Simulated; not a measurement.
# CaZnF4 (I4_1/a): the host for defect calculations, part 2 of 2

Aim: the runs on the perfect crystal CaZnF4 (I4_1/a) that a defect calculation needs first.

Plane-wave PAW DFT, PBEsol; single point of the host's primitive cell on a dense mesh (the session's first sound run).

So far: Starting point; Primitive cell on a dense mesh; Self-consistent run; Defect free supercell relaxed from its symmetric sites.

**5. Defect free supercell relaxed from displaced atoms**

This step: plane-wave PAW DFT, PBEsol; relaxation of the defect-free supercell from random displacements, a test of the host's stability.

Contents of pristine.rattled/input.yaml:

```yaml
crystal:
  lattice:
    - [5.2514896806, 5.2514896806, 0.0]
    - [-5.2514896806, 5.2514896806, 0.0]
    - [0.0, 0.0, 10.9894967471]
  atoms:
    - { symbol: Ca, position: [0.25, 0.25, 0.25] }
    - { symbol: Ca, position: [0.25, 0.75, 0.75] }
    - { symbol: Ca, position: [0.75, 0.25, 0.75] }
    - { symbol: Ca, position: [0.75, 0.75, 0.25] }
    - { symbol: Ca, position: [0.0, 0.0, 0.0] }
    - { symbol: Ca, position: [0.0, 0.5, 0.5] }
    - { symbol: Ca, position: [0.5, 0.0, 0.5] }
    - { symbol: Ca, position: [0.5, 0.5, 0.0] }
    - { symbol: Zn, position: [0.25, 0.25, 0.75] }
    - { symbol: Zn, position: [0.25, 0.75, 0.25] }
    - { symbol: Zn, position: [0.75, 0.25, 0.25] }
    - { symbol: Zn, position: [0.75, 0.75, 0.75] }
    - { symbol: Zn, position: [0.0, 0.0, 0.5] }
    - { symbol: Zn, position: [0.0, 0.5, 0.0] }
    - { symbol: Zn, position: [0.5, 0.0, 0.0] }
    - { symbol: Zn, position: [0.5, 0.5, 0.5] }
    - { symbol: F, position: [0.4700368706, 0.2088056334, 0.6610623526] }
    - { symbol: F, position: [0.4700368706, 0.7088056334, 0.1610623526] }
    - { symbol: F, position: [0.9700368706, 0.2088056334, 0.1610623526] }
    - { symbol: F, position: [0.9700368706, 0.7088056334, 0.6610623526] }
    - { symbol: F, position: [0.0411943666, 0.2200368706, 0.4110623526] }
    - { symbol: F, position: [0.0411943666, 0.7200368706, 0.9110623526] }
    - { symbol: F, position: [0.5411943666, 0.2200368706, 0.9110623526] }
    - { symbol: F, position: [0.5411943666, 0.7200368706, 0.4110623526] }
    - { symbol: F, position: [0.4588056334, 0.2799631294, 0.4110623526] }
    - { symbol: F, position: [0.4588056334, 0.7799631294, 0.9110623526] }
    - { symbol: F, position: [0.9588056334, 0.2799631294, 0.9110623526] }
    - { symbol: F, position: [0.9588056334, 0.7799631294, 0.4110623526] }
    - { symbol: F, position: [0.0299631294, 0.2911943666, 0.6610623526] }
    - { symbol: F, position: [0.0299631294, 0.7911943666, 0.1610623526] }
    - { symbol: F, position: [0.5299631294, 0.2911943666, 0.1610623526] }
    - { symbol: F, position: [0.5299631294, 0.7911943666, 0.6610623526] }
    - { symbol: F, position: [0.2200368706, 0.4588056334, 0.0889376474] }
    - { symbol: F, position: [0.2200368706, 0.9588056334, 0.5889376474] }
    - { symbol: F, position: [0.7200368706, 0.4588056334, 0.5889376474] }
    - { symbol: F, position: [0.7200368706, 0.9588056334, 0.0889376474] }
    - { symbol: F, position: [0.2911943666, 0.4700368706, 0.8389376474] }
    - { symbol: F, position: [0.2911943666, 0.9700368706, 0.3389376474] }
    - { symbol: F, position: [0.7911943666, 0.4700368706, 0.3389376474] }
    - { symbol: F, position: [0.7911943666, 0.9700368706, 0.8389376474] }
    - { symbol: F, position: [0.2088056334, 0.0299631294, 0.8389376474] }
    - { symbol: F, position: [0.2088056334, 0.5299631294, 0.3389376474] }
    - { symbol: F, position: [0.7088056334, 0.0299631294, 0.3389376474] }
    - { symbol: F, position: [0.7088056334, 0.5299631294, 0.8389376474] }
    - { symbol: F, position: [0.2799631294, 0.0411943666, 0.0889376474] }
    - { symbol: F, position: [0.2799631294, 0.5411943666, 0.5889376474] }
    - { symbol: F, position: [0.7799631294, 0.0411943666, 0.5889376474] }
    - { symbol: F, position: [0.7799631294, 0.5411943666, 0.0889376474] }
basis:
  ecutwfc: 520
  xc_grid: 2
hamiltonian:
  xc: pbesol
kpoints:
  mp_grid: { grid: [1, 1, 1] }
scf:
  occupations: { method: fermi_dirac, width: 0.01 }
  max_iter: 80
output:
  forces: true
relax:
  f_tol: 0.01
  max_steps: 120
  random_displacement: { amplitude: 0.08, seed: 57 }
checkpoint:
  write: "../pristine.rattled.run"
  compress: false
  write_wavefunctions: false
  write_every: 100000
```

Run with:

```
dft run input.yaml --threads 4 --pin off --max-ram 7536MiB --backend cpu --events-out ev --progress --plain --runs-dir out
```

Numbers of over 12 decimals in the logs are rounded to 6 here.

The log of the run:

```text
[...]
Crystal: 48 atoms, lattice volume = 606.140 Å³
Basis set: ecut = 520 eV, 16321 PW (Γ), exchange–correlation on 120×120×180 points (8 copies of the dense FFT grid, shifted against one another)
Bands: 248, of which v1, the nominal top of the filled ones, is band 200 counted from 1 (199 counted from 0)
Symmetry: 1 space group operations
k-points: 1
[...]
SCF iter   1: F=—  HF=-66270.361571 eV  |F-HF|=—  |Δ(HF+E_count)|=         —  Δρ=1.50e-2  dr2=8.59e-1  ethr=1.77e-3  ⟨swp⟩=7.0  Hψ=1085  notcnv=0  defer=27
[...]
SCF iter   7: F=-66270.114459 eV  HF=-66270.114458 eV  |F-HF|=1.47e-6  |Δ(HF+E_count)|=   7.49e-6  Δρ=1.78e-5  dr2=1.86e-6  ethr=6.25e-10  ⟨swp⟩=4.0  Hψ=844  notcnv=0
SCF 1 converged in 7 iterations: F = -66270.114459 eV  dr2 = 1.86e-6
[...]
relax step   1: F+E_penalty+E_count = -66270.11445919 eV  Δ(F+E_penalty+E_count) = +0.000e0 eV  max|allowed force component| = 1.608e0 eV/Å  Δτ_max = 0.0000 Å  (7 SCF iters, dr2 threshold 2.50e-6 eV, accepted)
[... the SCF cycles and remarks between the steps are left out from here to the last step ...]
relax step   2: F+E_penalty+E_count = -66271.01815340 eV  Δ(F+E_penalty+E_count) = -9.037e-1 eV  max|allowed force component| = 7.821e-1 eV/Å  Δτ_max = 0.0910 Å  (7 SCF iters, dr2 threshold 1.00e-4 eV, accepted)
relax step   3: F+E_penalty+E_count = -66271.34369253 eV  Δ(F+E_penalty+E_count) = -3.255e-1 eV  max|allowed force component| = 1.640e-2 eV/Å  Δτ_max = 0.0947 Å  (7 SCF iters, dr2 threshold 3.82e-5 eV, accepted)
relax step   4: F+E_penalty+E_count = -66271.34369551 eV  Δ(F+E_penalty+E_count) = -2.977e-6 eV  max|allowed force component| = 1.676e-2 eV/Å  Δτ_max = 0.0000 Å  (4 SCF iters, accepted)
SCF iter   1: F=—  HF=-66271.345720 eV  |F-HF|=—  |Δ(HF+E_count)|=         —  Δρ=1.62e-3  dr2=6.59e-3  ethr=4.28e-5  ⟨swp⟩=3.0  Hψ=440  notcnv=0  defer=41
[...]
SCF iter   7: F=-66271.344654 eV  HF=-66271.344654 eV  |F-HF|=2.99e-8  |Δ(HF+E_count)|=   4.41e-8  Δρ=3.07e-6  dr2=5.69e-8  ethr=2.50e-11  ⟨swp⟩=4.0  Hψ=788  notcnv=0
SCF 5 converged in 7 iterations: F = -66271.344654 eV  dr2 = 5.69e-8
relax step   5: F+E_penalty+E_count = -66271.34465436 eV  Δ(F+E_penalty+E_count) = -9.589e-4 eV  max|allowed force component| = 1.367e-3 eV/Å  Δτ_max = 0.0170 Å  (7 SCF iters, accepted)
SCF converged after 7 iterations
Free energy (F): -66271.344654 eV
[...]
Internal energy: -66271.344654 eV  (E = F + TS)
E sigma→0 (E₀):  -66271.344654 eV
Fermi energy:    5.762131 eV
[...]
--- Forces (eV/Å), atoms counted from 1 ---
  atom   1  Ca    -0.00001971     0.00017208    -0.00041977
  atom   2  Ca    -0.00039256    -0.00002902    -0.00049047
  atom   3  Ca     0.00028263     0.00039149     0.00037406
  atom   4  Ca    -0.00066631    -0.00055185     0.00002768
  atom   5  Ca     0.00006416    -0.00022199     0.00126191
  atom   6  Ca     0.00000966     0.00045452    -0.00099589
  atom   7  Ca    -0.00020034     0.00059236    -0.00125121
  atom   8  Ca     0.00054461     0.00018026     0.00050074
  atom   9  Zn     0.00024626    -0.00000963    -0.00012498
  atom  10  Zn     0.00009881     0.00016257    -0.00098177
  atom  11  Zn    -0.00084100    -0.00034399    -0.00036037
  atom  12  Zn     0.00011658     0.00046830     0.00107964
  atom  13  Zn     0.00035680     0.00004594    -0.00077442
  atom  14  Zn    -0.00018296     0.00023723     0.00136759
  atom  15  Zn    -0.00016984    -0.00038562     0.00088899
  atom  16  Zn     0.00005663     0.00046700    -0.00030088
  atom  17  F     -0.00049196     0.00069259     0.00009810
  atom  18  F      0.00017883    -0.00046935    -0.00028243
  atom  19  F      0.00040876    -0.00090900     0.00078273
  atom  20  F     -0.00037720     0.00027254     0.00005092
  atom  21  F     -0.00002562    -0.00008312    -0.00004344
  atom  22  F      0.00092298    -0.00004214     0.00001825
  atom  23  F      0.00079215     0.00010062     0.00020651
  atom  24  F     -0.00031294    -0.00035408     0.00024150
  atom  25  F     -0.00074324     0.00040495     0.00026573
  atom  26  F      0.00018267    -0.00028680     0.00013869
  atom  27  F     -0.00001008    -0.00009159     0.00093801
  atom  28  F     -0.00044780    -0.00031304     0.00002311
  atom  29  F      0.00012150     0.00075638     0.00076492
  atom  30  F      0.00044854    -0.00075224     0.00010664
  atom  31  F      0.00101730    -0.00100491     0.00010965
  atom  32  F      0.00017626     0.00013371     0.00030504
  atom  33  F     -0.00043310    -0.00058637    -0.00023692
  atom  34  F     -0.00014914     0.00053035     0.00013835
  atom  35  F      0.00006383     0.00039827     0.00016177
  atom  36  F      0.00043787    -0.00066847    -0.00104579
  atom  37  F      0.00059475    -0.00003956    -0.00054953
  atom  38  F      0.00005698    -0.00030126     0.00001913
  atom  39  F     -0.00047900    -0.00052117     0.00027757
  atom  40  F      0.00044549     0.00088105    -0.00089824
  atom  41  F     -0.00030382     0.00111171    -0.00036085
  atom  42  F     -0.00094859    -0.00033286    -0.00082339
  atom  43  F     -0.00031002    -0.00028620    -0.00041628
  atom  44  F     -0.00009174     0.00063561    -0.00017537
  atom  45  F      0.00065167    -0.00022649     0.00010747
  atom  46  F     -0.00057705     0.00023898    -0.00010585
  atom  47  F     -0.00079047     0.00063494    -0.00037677
  atom  48  F      0.00060288    -0.00092318     0.00077298
  max |Σ_I F_I| component: 2.30e-4 eV/Å
--- Relaxed structure (5 steps of the walk, 5 accepted, 0 SCFs on fresh bases) ---
  F+E_penalty+E_count = -66271.34465436 eV   max|allowed force component| = 1.367e-3 eV/Å
  atoms:
    - { symbol: Ca, position: [0.250899, 0.249704, 0.250927] }
    - { symbol: Ca, position: [0.250573, 0.749631, 0.750946] }
    - { symbol: Ca, position: [0.750525, 0.249624, 0.750920] }
    - { symbol: Ca, position: [0.750927, 0.749703, 0.250930] }
    - { symbol: Ca, position: [0.000791, -0.000179, 0.000923] }
    - { symbol: Ca, position: [0.000657, 0.499519, 0.500949] }
    - { symbol: Ca, position: [0.500658, -0.000501, 0.500964] }
    - { symbol: Ca, position: [0.500782, 0.499848, 0.000944] }
    - { symbol: Zn, position: [0.250554, 0.249795, 0.750947] }
    - { symbol: Zn, position: [0.250854, 0.749537, 0.250989] }
    - { symbol: Zn, position: [0.750897, 0.249498, 0.250947] }
    - { symbol: Zn, position: [0.750592, 0.749789, 0.750917] }
    - { symbol: Zn, position: [0.000540, -0.000344, 0.500944] }
    - { symbol: Zn, position: [0.000928, 0.499661, 0.000866] }
    - { symbol: Zn, position: [0.500940, -0.000282, 0.000907] }
    - { symbol: Zn, position: [0.500508, 0.499615, 0.500910] }
    - { symbol: F, position: [0.470772, 0.209271, 0.661813] }
    - { symbol: F, position: [0.471127, 0.710070, 0.161672] }
    - { symbol: F, position: [0.971137, 0.210158, 0.161571] }
    - { symbol: F, position: [0.970813, 0.709271, 0.661810] }
    - { symbol: F, position: [0.040833, 0.219782, 0.411678] }
    - { symbol: F, position: [0.040562, 0.720069, 0.911729] }
    - { symbol: F, position: [0.540556, 0.220088, 0.911738] }
    - { symbol: F, position: [0.540918, 0.719780, 0.411714] }
    - { symbol: F, position: [0.460896, 0.279247, 0.411744] }
    - { symbol: F, position: [0.460588, 0.779557, 0.911709] }
    - { symbol: F, position: [0.960640, 0.279534, 0.911609] }
    - { symbol: F, position: [0.960945, 0.779296, 0.411743] }
    - { symbol: F, position: [0.030303, 0.289252, 0.661597] }
    - { symbol: F, position: [0.030688, 0.790161, 0.161832] }
    - { symbol: F, position: [0.530686, 0.290195, 0.161842] }
    - { symbol: F, position: [0.530302, 0.789323, 0.661652] }
    - { symbol: F, position: [0.221048, 0.460195, 0.090335] }
    - { symbol: F, position: [0.220862, 0.959171, 0.589973] }
    - { symbol: F, position: [0.720849, 0.459175, 0.589945] }
    - { symbol: F, position: [0.721042, 0.960292, 0.090403] }
    - { symbol: F, position: [0.290308, 0.469914, 0.840342] }
    - { symbol: F, position: [0.291098, 0.969935, 0.339994] }
    - { symbol: F, position: [0.791164, 0.469921, 0.339939] }
    - { symbol: F, position: [0.790244, 0.969882, 0.840378] }
    - { symbol: F, position: [0.210365, 0.029397, 0.839977] }
    - { symbol: F, position: [0.211187, 0.529406, 0.340379] }
    - { symbol: F, position: [0.711151, 0.029422, 0.340370] }
    - { symbol: F, position: [0.710352, 0.529404, 0.839950] }
    - { symbol: F, position: [0.280603, 0.040251, 0.089933] }
    - { symbol: F, position: [0.280405, 0.539158, 0.590360] }
    - { symbol: F, position: [0.780402, 0.039096, 0.590384] }
    - { symbol: F, position: [0.780614, 0.540325, 0.089873] }
```

Elapsed: 11 s, on 4 threads of Intel Xeon Platinum 8488C (Sapphire Rapids), shared host; peak memory 1.1 GiB; 39 s of CPU time.

Step by step:

```tsv
step	energy less that of the first step (eV)	largest force component (eV/Å)
1	0.0000	1.6082
2	-0.9037	0.7821
3	-1.2292	0.0164
4	-1.2292	0.0168
5	-1.2302	0.0014
```

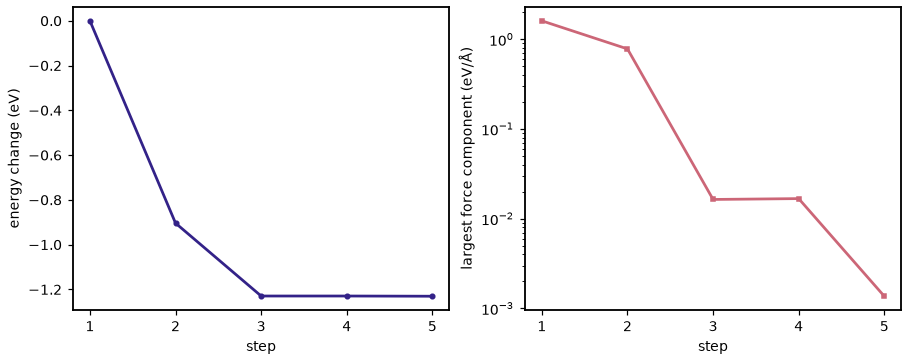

Energy and largest force along the relaxation.

The atoms that moved most (Å, from the sites as typed, ahead of the random displacement, the mean shift of all atoms taken out):

```tsv
atom	dx	dy	dz	length
F36	-0.008	0.011	0.006	0.015
F47	0.008	-0.011	0.006	0.015
F46	0.007	-0.011	0.005	0.014
F33	-0.008	0.010	0.005	0.014
F40	-0.010	-0.008	0.006	0.014
F42	0.010	0.007	0.006	0.014
F19	-0.007	0.011	-0.005	0.014
F43	0.010	0.007	0.005	0.013
```

The relaxation ends 26 meV an atom lower than the displaced start, with a largest force component of 0.0014 eV/Å.

**6. What came out**

```json
{
 "supercell relaxed in its symmetry less the displaced and relaxed one": "0.002 eV",
 "energy an atom at the zone centre alone less that on the dense mesh": "0.003 eV"
}
```

In words: Step 5: The energy fell by 1.230 eV from the randomly displaced start; against the sites as typed, F36 ends farthest off, by 0.01 Å, once the mean shift is taken out. The displaced cell ends within 0.01 eV of the symmetric one relaxed in its symmetry, so no lower structure shows in this supercell. All at zero temperature.

[Logs are printed without paths, hosts, clocks, repeated set-up lines and the standing remarks that a program may print on its own settings, such as how far it seeks lower states.]

[Hosts, paths, dates, database ids (printed as entryN), source tags and the programs' standing remarks are cut or masked in the printed files.]

[Runs of the host that timed out are not shown.]

[For some hosts the program warned that the k-mesh of the response run may be too coarse for force constants and the static dielectric constant; such warnings are not always shown.]
